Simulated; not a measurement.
## The substitutional impurity As_Cs in CsLuS2 (R-3m) at charge 0

One charge state (0) of a substitutional impurity in CsLuS2 (R-3m), run in a cell of 24 host atoms with 1 Cs taken out and 1 As put in.

Main program and level: unnamed code; plane-wave PAW DFT, PBEsol; relaxation and single points of a defect supercell.

## Step 1: Set-up

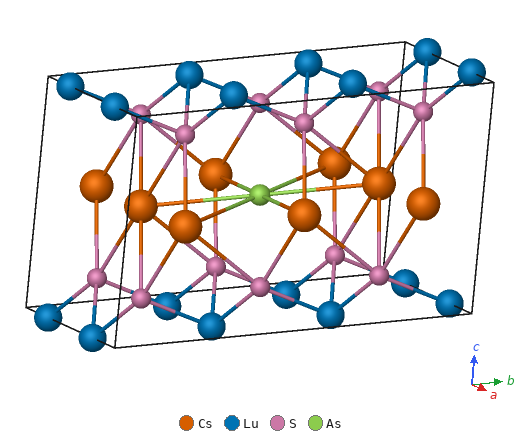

Start, viewed slightly off an axis; caesium orange, lutetium blue, sulfur pink, arsenic green. Some periodic images of atoms are drawn too.

The cell holds 24 atoms: 5 Cs, 6 Lu, 12 S and 1 As. Cell: a = 7.902 Å, b = 11.854 Å, c = 8.230 Å, α = 76.1°, β = 76.1°, γ = 60.0°. It derives from CsLuS2 (space group R-3m). Nearest the centre at fractional (0.500, 0.667, 0.000): As21 at 0.00 Å, S8 at 3.40 Å, S23 at 3.40 Å, S20 at 3.40 Å, S11 at 3.40 Å, S19 at 3.40 Å, S12 at 3.40 Å, Cs1 at 3.95 Å.

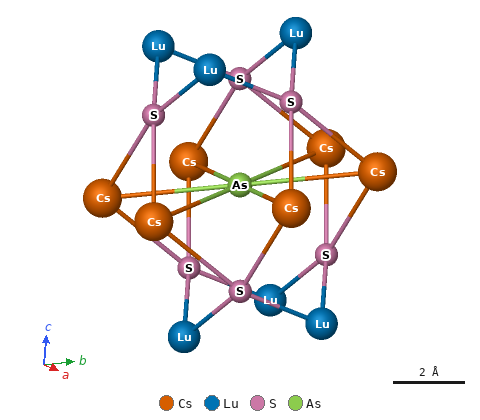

The atoms within 5 Å of the centre.

Structure file:

```xyz
24
Lattice="-3.9512 6.8437 0.0000 -11.8537 0.0000 0.0000 -1.9756 1.1406 7.9073" Properties=species:S:1:pos:R:3 pbc="T T T"
Cs    0.0000    0.0000    0.0000
Lu   -3.9512    2.2812    3.9537
S    -1.9756    1.1406    2.5226
S    -5.9268    3.4219    5.3847
Cs   -3.9512    0.0000    0.0000
Lu   -7.9024    2.2812    3.9537
S    -5.9268    1.1406    2.5226
S    -9.8780    3.4219    5.3847
Cs   -7.9024    0.0000    0.0000
Lu  -11.8537    2.2812    3.9537
S    -9.8780    1.1406    2.5226
S   -13.8293    3.4219    5.3847
Cs   -1.9756    3.4219    0.0000
Lu   -5.9268    5.7031    3.9537
S    -3.9512    4.5625    2.5226
S    -7.9024    6.8437    5.3847
Cs   -5.9268    3.4219    0.0000
Lu   -9.8780    5.7031    3.9537
S    -7.9024    4.5625    2.5226
S   -11.8537    6.8437    5.3847
As   -9.8780    3.4219    0.0000
Lu  -13.8293    5.7031    3.9537
S   -11.8537    4.5625    2.5226
S   -15.8049    6.8437    5.3847
```

The host's dielectric constants go in as inputs: (5.65, 5.65, 4.94) for the electrons alone, (14.45, 14.45, 10.27) with the ions, computed on the host (DFPT, PBEsol).

The cell's shortest repeat is 7.9 Å.

## Step 2: Relaxation, PBEsol

Random displacements of about 0.05 Å break the site symmetry at the start, so that the relaxation can reach a distorted minimum if there is one. Forces are taken at the zone centre alone.

A first try with fixed occupations did not converge (100 cycles in all, 23 s). This run has a Fermi–Dirac width of 0.01 eV.

q0.relax_smeared/input.yaml reads:

```yaml
crystal:
  lattice:
    - [-1.97560958, 3.42185617, 0.0]
    - [-3.95121916, 0.0, 0.0]
    - [-1.97560958, 1.14061872, 7.90731283]
  atoms:
    - { symbol: Cs, position: [0.0, 0.0, 0.0] }
    - { symbol: Lu, position: [0.5, 0.5, 0.5] }
    - { symbol: S, position: [0.22699296, 0.22699296, 0.31902112] }
    - { symbol: S, position: [0.77300704, 0.77300704, 0.68097888] }
  supercell: [2, 3, 1]
  defects: [{ substitution: { at: 20, symbol: As } }]
basis:
  ecutwfc: 420
  xc_grid: 2
hamiltonian:
  xc: pbesol
kpoints:
  mp_grid: { grid: [1, 1, 1] }
scf:
  occupations: { method: fermi_dirac, width: 0.01 }
  max_iter: 100
output:
  forces: true
  charged_corrections:
    epsilon: [5.65, 5.65, 4.94]
    static_epsilon: [14.45, 14.45, 10.27]
relax:
  f_tol: 0.03
  max_steps: 80
  random_displacement: { amplitude: 0.05, seed: 9451 }
checkpoint:
  write: "../q0.relax_smeared.run"
  compress: false
  write_wavefunctions: true
  write_every: 100000
```

On the command line:

```
$ dft run input.yaml --threads 2 --pin off --max-ram 3768MiB --backend cpu --events-out ev --progress --plain --runs-dir out
```

Numbers of over 12 decimals in the logs are rounded to 6 here.

Log:

```text
[... repeated set-up lines and file paths are left out, and long positions are rounded to six places ...]
Engine: dft, aarch64-unknown-linux-gnu
Pseudopotentials: kind: paw
Pseudopotential: Cs, paw, valence charge 9, recommended cutoff 420 eV (normal), Cs.paw
Pseudopotential: Lu, paw, valence charge 25, recommended cutoff 420 eV (normal), Lu.paw
Pseudopotential: S, paw, valence charge 6, recommended cutoff 420 eV (normal), S.paw
Pseudopotential: As, paw, valence charge 15, recommended cutoff 420 eV (normal), As.paw
Functional definition: PBEsol
  exchange = pbesol_x
  correlation = pbesol_c
Crystal: 24 atoms, lattice volume = 641.465 Å³
Basis set: ecut = 420 eV, 12569 PW (Γ), exchange–correlation on 108×160×120 points (8 copies of the dense FFT grid, shifted against one another)
Bands: 170, of which v1, the nominal top of the filled ones, is band 141 counted from 1 (140 counted from 0)
Symmetry: 1 space group operations
k-points: 1
Non-local potential: Cs, projectors of the file, l = 0: 3, l = 1: 2, l = 2: 2, l = 3: 2
Non-local potential: Lu, projectors of the file, l = 0: 3, l = 1: 2, l = 2: 2, l = 3: 3
Non-local potential: S, projectors of the file, l = 0: 2, l = 1: 2, l = 2: 2
Non-local potential: As, projectors of the file, l = 0: 2, l = 1: 2, l = 2: 3, l = 3: 1
PAW form: soft (Blöchl's): semilocal exchange-correlation on the pseudo side does not see the compensation charge
PAW frozen core: Cs, regenerated for the run's functional, and the local potential with it (the file was generated under x = pbe(κ = 0.804, μ = 0.219515), c = pbe(β = 0.066725))
PAW frozen core: Lu, regenerated for the run's functional, and the local potential with it (the file was generated under x = pbe(κ = 0.804, μ = 0.219515), c = pbe(β = 0.066725))
PAW frozen core: S, regenerated for the run's functional, and the local potential with it (the file was generated under x = pbe(κ = 0.804, μ = 0.219515), c = pbe(β = 0.066725))
PAW frozen core: As, regenerated for the run's functional, and the local potential with it (the file was generated under x = pbe(κ = 0.804, μ = 0.219515), c = pbe(β = 0.066725))
PAW one-centre angular grid: Cs, 194 points (default); XC on 64 Gauss nodes
PAW one-centre angular grid: Lu, 590 points (default); XC on 64 Gauss nodes
PAW one-centre angular grid: S, 110 points (default); XC on 64 Gauss nodes
PAW one-centre angular grid: As, 590 points (default); XC on 64 Gauss nodes
Initial density: superposition of atomic densities (neutral atoms: chi_scale 0, normalization atom), corrected by the library's trained network
Initial wavefunctions: pseudopotential atomic-orbital guess
Functional: x = pbesol(κ = 0.804, μ = 0.123457), c = pbesol(β = 0.046)
SCF iter   1: F=—  HF=-131067.002082 eV  |F-HF|=—  |Δ(HF+E_count)|=         —  Δρ=9.38e-3  dr2=8.98e-1  ethr=1.77e-3  ⟨swp⟩=9.0  Hψ=851  notcnv=0  defer=5
preconditioner: auto → LDOS  [insulator: Δε(μ)=0.086 eV  Ē_g=9.252 eV  σ=0.010 eV  W_gap=0.97  n_scr=136 (ndim 8)  ℏωp=21.9 eV  f_vac=0.020  D(μ)=5.21/eV (n_scr^D=20)  ε∞_Penn≈6.6  β→1.0]
SCF iter   2: F=—  HF=-131067.659466 eV  |F-HF|=—  |Δ(HF+E_count)|=   6.57e-1  Δρ=1.97e-2  dr2=3.26e0  ethr=3.18e-4  ⟨swp⟩=4.0  Hψ=359  notcnv=0  defer=21  recentre
SCF iter   3: F=—  HF=-131066.971144 eV  |F-HF|=—  |Δ(HF+E_count)|=   6.88e-1  Δρ=1.23e-2  dr2=1.24e0  ethr=3.18e-4  ⟨swp⟩=4.0  Hψ=268  notcnv=0  defer=21
SCF iter   4: F=—  HF=-131066.891624 eV  |F-HF|=—  |Δ(HF+E_count)|=   7.95e-2  Δρ=2.73e-3  dr2=7.31e-2  ethr=3.18e-4  ⟨swp⟩=1.0  Hψ=196  notcnv=0  defer=21
SCF iter   5: F=—  HF=-131066.900604 eV  |F-HF|=—  |Δ(HF+E_count)|=   8.98e-3  Δρ=6.39e-3  dr2=3.44e-1  ethr=2.59e-5  ⟨swp⟩=3.0  Hψ=293  notcnv=0  defer=21
SCF iter   6: F=—  HF=-131066.889005 eV  |F-HF|=—  |Δ(HF+E_count)|=   1.16e-2  Δρ=9.24e-4  dr2=8.11e-3  ethr=2.59e-5  ⟨swp⟩=2.0  Hψ=150  notcnv=0  defer=21
SCF iter   7: F=—  HF=-131066.889325 eV  |F-HF|=—  |Δ(HF+E_count)|=   3.20e-4  Δρ=9.64e-4  dr2=8.15e-3  ethr=2.88e-6  ⟨swp⟩=3.0  Hψ=299  notcnv=0  defer=21
SCF iter   8: F=—  HF=-131066.889120 eV  |F-HF|=—  |Δ(HF+E_count)|=   2.04e-4  Δρ=1.12e-3  dr2=1.09e-2  ethr=2.88e-6  ⟨swp⟩=2.0  Hψ=191  notcnv=0  defer=21
SCF iter   9: F=—  HF=-131066.889056 eV  |F-HF|=—  |Δ(HF+E_count)|=   6.40e-5  Δρ=9.79e-4  dr2=8.28e-3  ethr=2.88e-6  ⟨swp⟩=1.0  Hψ=149  notcnv=0  defer=21
SCF iter  10: F=—  HF=-131066.888851 eV  |F-HF|=—  |Δ(HF+E_count)|=   2.05e-4  Δρ=8.60e-5  dr2=1.06e-4  ethr=2.88e-6  ⟨swp⟩=2.0  Hψ=150  notcnv=0  defer=21
SCF iter  11: F=-131066.888824 eV  HF=-131066.888835 eV  |F-HF|=1.10e-5  |Δ(HF+E_count)|=   1.58e-5  Δρ=3.50e-5  dr2=1.59e-5  ethr=7.98e-9  ⟨swp⟩=4.0  Hψ=890  notcnv=0
SCF 1 converged in 11 iterations: F = -131066.888824 eV  dr2 = 1.59e-5
  greatest PAW one-centre occupation: 0.999 electrons in one spin orbital (limit 2), on the As atom at site 20 (counted from 0), in its partial waves of l = 2
relax step   1: F+E_penalty+E_count = -131066.88882426 eV  Δ(F+E_penalty+E_count) = +0.000e0 eV  max|allowed force component| = 5.348e-1 eV/Å  Δτ_max = 0.0000 Å  (11 SCF iters, dr2 threshold 2.25e-5 eV, accepted)
[... the SCF cycles and remarks between the steps are left out from here to the last step ...]
relax step   2: F+E_penalty+E_count = -131067.16458052 eV  Δ(F+E_penalty+E_count) = -2.758e-1 eV  max|allowed force component| = 5.083e-1 eV/Å  Δτ_max = 0.1983 Å  (31 SCF iters, dr2 threshold 1.79e-5 eV, accepted)
relax step   3: F+E_penalty+E_count = -131067.33112709 eV  Δ(F+E_penalty+E_count) = -1.665e-1 eV  max|allowed force component| = 3.299e-1 eV/Å  Δτ_max = 0.0801 Å  (23 SCF iters, dr2 threshold 1.61e-5 eV, accepted)
relax step   4: F+E_penalty+E_count = -131067.60085814 eV  Δ(F+E_penalty+E_count) = -2.697e-1 eV  max|allowed force component| = 7.056e-1 eV/Å  Δτ_max = 0.1952 Å  (7 SCF iters, dr2 threshold 4.58e-5 eV, accepted)
relax step   5: F+E_penalty+E_count = -131067.99925237 eV  Δ(F+E_penalty+E_count) = -3.984e-1 eV  max|allowed force component| = 1.120e0 eV/Å  Δτ_max = 0.1969 Å  (7 SCF iters, dr2 threshold 1.00e-4 eV, accepted)
relax step   6: F+E_penalty+E_count = -131068.38494805 eV  Δ(F+E_penalty+E_count) = -3.857e-1 eV  max|allowed force component| = 7.971e-1 eV/Å  Δτ_max = 0.1950 Å  (7 SCF iters, dr2 threshold 1.00e-4 eV, accepted)
relax step   7: F+E_penalty+E_count = -131068.70805732 eV  Δ(F+E_penalty+E_count) = -3.231e-1 eV  max|allowed force component| = 6.601e-1 eV/Å  Δτ_max = 0.1951 Å  (6 SCF iters, dr2 threshold 1.00e-4 eV, accepted)
relax step   8: F+E_penalty+E_count = -131068.87994299 eV  Δ(F+E_penalty+E_count) = -1.719e-1 eV  max|allowed force component| = 3.914e-1 eV/Å  Δτ_max = 0.1978 Å  (6 SCF iters, dr2 threshold 1.00e-4 eV, accepted)
relax step   9: F+E_penalty+E_count = -131068.96906538 eV  Δ(F+E_penalty+E_count) = -8.912e-2 eV  max|allowed force component| = 2.069e-1 eV/Å  Δτ_max = 0.2000 Å  (6 SCF iters, dr2 threshold 5.38e-5 eV, accepted)
relax step  10: F+E_penalty+E_count = -131068.99159461 eV  Δ(F+E_penalty+E_count) = -2.253e-2 eV  max|allowed force component| = 2.747e-1 eV/Å  Δτ_max = 0.1735 Å  (7 SCF iters, dr2 threshold 1.20e-5 eV, accepted)
relax step  11: F+E_penalty+E_count = -131069.01336842 eV  Δ(F+E_penalty+E_count) = -2.177e-2 eV  max|allowed force component| = 9.155e-2 eV/Å  Δτ_max = 0.0855 Å  (6 SCF iters, dr2 threshold 2.11e-5 eV, accepted)
relax step  12: F+E_penalty+E_count = -131069.00304117 eV  Δ(F+E_penalty+E_count) = +1.033e-2 eV  max|allowed force component| = 1.652e-1 eV/Å  Δτ_max = 0.0394 Å  (8 SCF iters, dr2 threshold 9.31e-7 eV, rejected (line search))
SCF iter   1: F=—  HF=-131069.021964 eV  |F-HF|=—  |Δ(HF+E_count)|=         —  Δρ=1.96e-3  dr2=2.24e-2  ethr=7.87e-5  ⟨swp⟩=8.0  Hψ=565  notcnv=0  defer=22
SCF iter   2: F=—  HF=-131069.015901 eV  |F-HF|=—  |Δ(HF+E_count)|=   6.06e-3  Δρ=9.25e-4  dr2=4.79e-3  ethr=7.93e-6  ⟨swp⟩=4.0  Hψ=352  notcnv=0  defer=22
SCF iter   3: F=—  HF=-131069.014944 eV  |F-HF|=—  |Δ(HF+E_count)|=   9.57e-4  Δρ=2.96e-4  dr2=3.48e-4  ethr=1.70e-6  ⟨swp⟩=3.0  Hψ=303  notcnv=0  defer=22
SCF iter   4: F=—  HF=-131069.015055 eV  |F-HF|=—  |Δ(HF+E_count)|=   1.11e-4  Δρ=1.62e-4  dr2=1.32e-4  ethr=1.23e-7  ⟨swp⟩=3.0  Hψ=388  notcnv=0  defer=22
SCF iter   5: F=—  HF=-131069.014945 eV  |F-HF|=—  |Δ(HF+E_count)|=   1.10e-4  Δρ=7.31e-5  dr2=2.66e-5  ethr=4.67e-8  ⟨swp⟩=4.0  Hψ=327  notcnv=0  defer=22
SCF iter   6: F=—  HF=-131069.015862 eV  |F-HF|=—  |Δ(HF+E_count)|=   9.17e-4  Δρ=2.66e-5  dr2=4.19e-6  ethr=9.45e-9  ⟨swp⟩=3.0  Hψ=366  notcnv=0  defer=22
SCF iter   7: F=—  HF=-131069.015863 eV  |F-HF|=—  |Δ(HF+E_count)|=   1.11e-6  Δρ=1.12e-5  dr2=7.32e-7  ethr=1.49e-9  ⟨swp⟩=2.0  Hψ=289  notcnv=0  defer=22
SCF iter   8: F=—  HF=-131069.015863 eV  |F-HF|=—  |Δ(HF+E_count)|=   1.78e-7  Δρ=5.92e-6  dr2=1.83e-7  ethr=2.60e-10  ⟨swp⟩=3.0  Hψ=357  notcnv=0  defer=22
SCF iter   9: F=—  HF=-131069.015863 eV  |F-HF|=—  |Δ(HF+E_count)|=   7.96e-8  Δρ=2.66e-6  dr2=4.79e-8  ethr=3.55e-11  ⟨swp⟩=7.0  Hψ=883  notcnv=0
SCF iter  10: F=-131069.015863 eV  HF=-131069.015863 eV  |F-HF|=1.28e-9  |Δ(HF+E_count)|=   3.68e-8  Δρ=1.17e-6  dr2=9.84e-9  ethr=1.70e-11  ⟨swp⟩=7.0  Hψ=780  notcnv=0
SCF 13 converged in 10 iterations: F = -131069.015863 eV  dr2 = 9.84e-9
relax step  13: F+E_penalty+E_count = -131069.01586326 eV  Δ(F+E_penalty+E_count) = -2.495e-3 eV  max|allowed force component| = 2.814e-2 eV/Å  Δτ_max = 0.0155 Å  (10 SCF iters, accepted)
NSCF: frozen V_eff on 1 k-points
the band table was solved once a step of the walk had ended and its energy, with any forces and stress, was formed, with the checks that follow a solve (798 applications of the Hamiltonian). They found nothing against the state; [...]
SCF converged after 10 iterations
Free energy (F): -131069.015863 eV
Harris-Foulkes:  -131069.015863 eV  (|F-HF|=1.28e-9)
Internal energy: -131069.015863 eV  (E = F + TS)
E sigma→0 (E₀):  -131069.015863 eV
Fermi energy:    9.063079 eV
--- Per-component energies (eV) ---
  E_band       = -957.174968
  E_kinetic    = 4635.465155
  E_local      = -61012.993184  (includes V_loc(G=0)·N_el)
  E_nonlocal   = 3319.709189
  E_hartree    = 26631.936223
  E_xc         = -3413.339607
  E_vxc        = -3328.201343  (∫ρ·V_xc dr)
  E_paw        = -77250.756179  (= ΣΔE_a)
  E_vpaw       = 2164.972917  (= ΣTr[D̂ρ^β])
  E_aug_tail   = 0.000211  (compensation charges beyond the density's cutoff)
  E_ewald      = -23988.621297
  E_core_change = 9.583626  (= ΣΔE_core)
  E_smearing   = -0.000000  (= −TS)
  E_closure    = -0.000000  (closes the sum)
  Σ components = -131069.015863   (vs F -131069.015863, Δ=0.00e0)
--- Forces (eV/Å), atoms counted from 1 ---
  atom   1  Cs    -0.00417757    -0.01093640    -0.00466274
  atom   2  Lu     0.00943948    -0.00993495    -0.00261231
  atom   3  S     -0.01025420    -0.00601650     0.00357584
  atom   4  S      0.01041633     0.00838073    -0.00469598
  atom   5  Cs     0.00261058     0.00338412    -0.01400775
  atom   6  Lu    -0.00820652    -0.01142809     0.00521187
  atom   7  S      0.00304950     0.00401485    -0.00043650
  atom   8  S     -0.00175454    -0.00066644    -0.01447044
  atom   9  Cs     0.00255071    -0.00153913    -0.00350852
  atom  10  Lu    -0.02396613    -0.02814109     0.02055948
  atom  11  S      0.01869355     0.00022466    -0.00100273
  atom  12  S     -0.00636085     0.00719957     0.01220469
  atom  13  Cs    -0.00423740     0.00066502    -0.00012354
  atom  14  Lu     0.01693066     0.02112076     0.01104772
  atom  15  S     -0.01956521    -0.00426875    -0.00559264
  atom  16  S      0.01134812     0.00863716    -0.00527588
  atom  17  Cs     0.00834065     0.00217275    -0.01046715
  atom  18  Lu    -0.00589305     0.01073064     0.01453056
  atom  19  S      0.00465777    -0.00654413    -0.00982492
  atom  20  S      0.00098307     0.00632820    -0.00533385
  atom  21  As     0.00875254     0.02304166    -0.00325298
  atom  22  Lu    -0.01346260    -0.01420131     0.02514282
  atom  23  S      0.00232036     0.00539049    -0.00493136
  atom  24  S     -0.00228701    -0.00755317    -0.00207086
  max |Σ_I F_I| component: 7.17e-5 eV/Å
--- Band table (eV) ---
  k-point 0: bands = ["-47.5852", "-47.4508", "-47.2976", "-47.2748", [... 162 left out ...] "12.9964", "13.1006", "13.1716", "13.2372"]
--- Relaxed structure (13 steps of the walk, 12 accepted, 0 SCFs on fresh bases) ---
  F+E_penalty+E_count = -131069.01586326 eV   max|allowed force component| = 2.814e-2 eV/Å
  atoms:
    - { symbol: Cs, position: [0.003948, 0.000850, -0.005820] }
    - { symbol: Lu, position: [0.250124, 0.166496, 0.493657] }
    - { symbol: S, position: [0.111053, 0.075780, 0.318461] }
    - { symbol: S, position: [0.389304, 0.250255, 0.683194] }
    - { symbol: Cs, position: [-0.038950, 0.362077, -0.003365] }
    - { symbol: Lu, position: [0.261780, 0.485374, 0.505644] }
    - { symbol: S, position: [0.110711, 0.407109, 0.318596] }
    - { symbol: S, position: [0.389845, 0.589109, 0.675187] }
    - { symbol: Cs, position: [0.008794, 0.663591, -0.013779] }
    - { symbol: Lu, position: [0.252506, 0.833496, 0.495874] }
    - { symbol: S, position: [0.152757, 0.721617, 0.303924] }
    - { symbol: S, position: [0.396282, 0.919594, 0.666454] }
    - { symbol: Cs, position: [0.496212, 0.000590, -0.005002] }
    - { symbol: Lu, position: [0.752825, 0.165440, 0.497685] }
    - { symbol: S, position: [0.613777, 0.077111, 0.311829] }
    - { symbol: S, position: [0.891561, 0.251272, 0.680916] }
    - { symbol: Cs, position: [0.495406, 0.347128, 0.002718] }
    - { symbol: Lu, position: [0.751507, 0.488137, 0.502484] }
    - { symbol: S, position: [0.612753, 0.401179, 0.326061] }
    - { symbol: S, position: [0.885770, 0.604007, 0.645661] }
    - { symbol: As, position: [0.416042, 0.736989, 0.119407] }
    - { symbol: Lu, position: [0.740106, 0.847401, 0.499892] }
    - { symbol: S, position: [0.606609, 0.728423, 0.300986] }
    - { symbol: S, position: [0.893330, 0.917811, 0.671764] }
```

The job ended after 76 s (2 threads of Arm Neoverse V2, shared host; peak memory 0.78 GiB; 2.4 min of CPU time).

Relaxation path:

```csv
step,energy less that of the first step (eV),largest force component (eV/Å)
1,0.0000,0.5348
2,-0.2758,0.5083
3,-0.4423,0.3299
4,-0.7120,0.7056
5,-1.1104,1.1195
6,-1.4961,0.7971
7,-1.8192,0.6601
8,-1.9911,0.3914
9,-2.0802,0.2069
10,-2.1028,0.2747
11,-2.1245,0.0915
12,-2.1142,0.1652
13,-2.1270,0.0281
```

Relaxation step 12 was tried and not accepted.

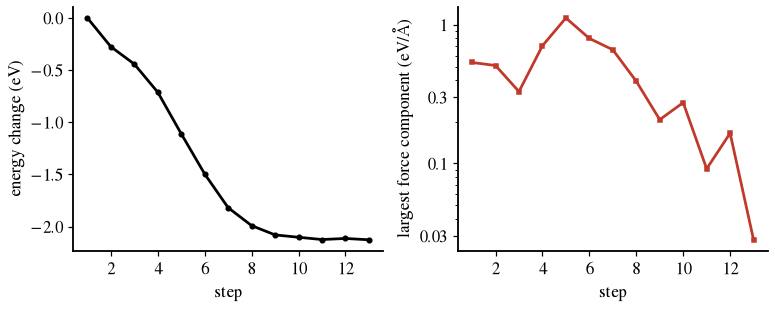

Energy and largest force along the relaxation.

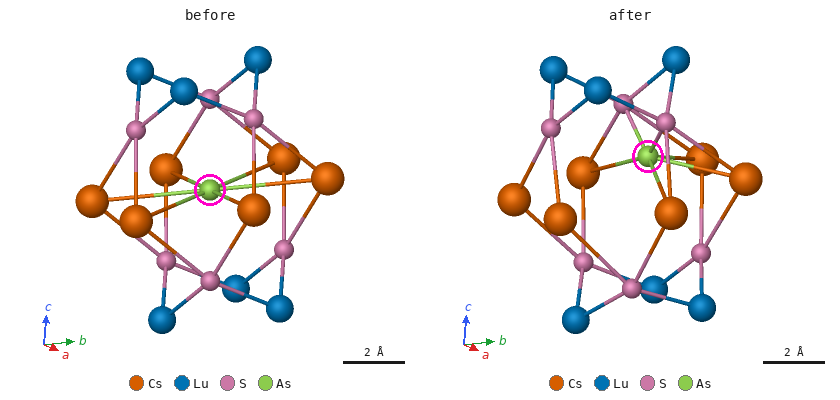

Before and after: the atoms that start within 5 Å of the centre. As21, which moves most, is ringed if it is among them.

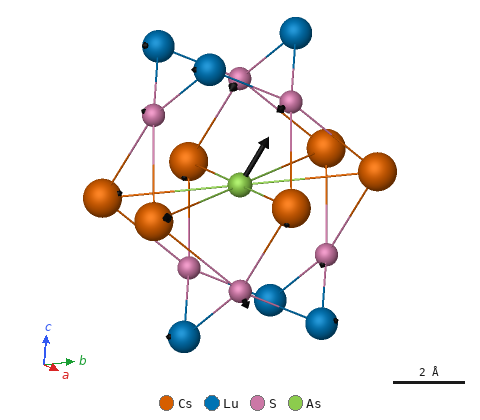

Displacements in the relaxation from the typed sites near the centre, scaled, the mean shift taken out; the longest in the cell stands for 1.27 Å.

The atoms that moved most (Å, from the sites as typed, ahead of the random displacement, the mean shift of all atoms taken out):

```csv
atom,dx,dy,dz,length
As21,-0.727,-0.422,0.947,1.266
S11,0.131,0.268,-0.117,0.320
Cs5,-0.170,-0.254,-0.024,0.307
S20,-0.071,-0.029,-0.277,0.287
S23,0.238,-0.051,-0.140,0.281
Lu6,0.126,0.103,0.047,0.170
Lu18,0.140,0.029,0.022,0.145
Cs17,-0.140,-0.012,0.024,0.143
```

Final coordinates:

```xyz
24
Lattice="-3.9512 6.8437 0.0000 -11.8537 0.0000 0.0000 -1.9756 1.1406 7.9073" Properties=species:S:1:pos:R:3 pbc="T T T"
Cs   -0.0142    0.0204   -0.0460
Lu   -3.9372    2.2749    3.9035
S    -1.9662    1.1233    2.5182
S    -5.8544    3.4435    5.4022
Cs   -4.1314   -0.2704   -0.0266
Lu   -7.7868    2.3683    3.9983
S    -5.8926    1.1211    2.5192
S    -9.8574    3.4381    5.3389
Cs   -7.8735    0.0445   -0.1090
Lu  -11.8573    2.2937    3.9210
S    -9.7578    1.3921    2.4032
S   -13.7830    3.4722    5.2699
Cs   -1.9578    3.3902   -0.0396
Lu   -5.9189    5.7198    3.9354
S    -3.9553    4.5562    2.4657
S    -7.8465    6.8783    5.3842
Cs   -6.0776    3.3935    0.0215
Lu   -9.7483    5.7162    3.9733
S    -7.8207    4.5654    2.5783
S   -11.9351    6.7984    5.1054
As  -10.6158    2.9835    0.9442
Lu  -13.9567    5.6353    3.9528
S   -11.6260    4.4948    2.3800
S   -15.7363    6.8799    5.3118
```

The largest force component ends at 0.0281 eV/Å, within the tolerance of 0.03 eV/Å. The energy fell by 2.13 eV, counted from the randomly displaced start.

Neighbours of As21 at the end:

```csv
atom,distance (Å)
S23,2.316
S11,2.323
Lu10,3.298
Cs1,3.366
Cs13,3.368
S19,3.603
S12,3.831
S3,4.025
```

Among the atoms that came to bonding distance: S11–As21 2.32 Å (from 3.40); S23–As21 2.32 Å (from 3.40).

(Part 1 of 2 ends here.)

[Logs are printed without paths, hosts, clocks, repeated set-up lines and the standing remarks that a program may print on its own settings, such as how far it seeks lower states.]

[Hosts, paths, dates, database ids (printed as entryN), source tags and the programs' standing remarks are cut or masked in the printed files.]

[A defect's name tells the site on which it was built; relaxed atoms can leave that site.]

[For some hosts the program warned that the k-mesh of the response run may be too coarse for force constants and the static dielectric constant; such warnings are not shown here.]
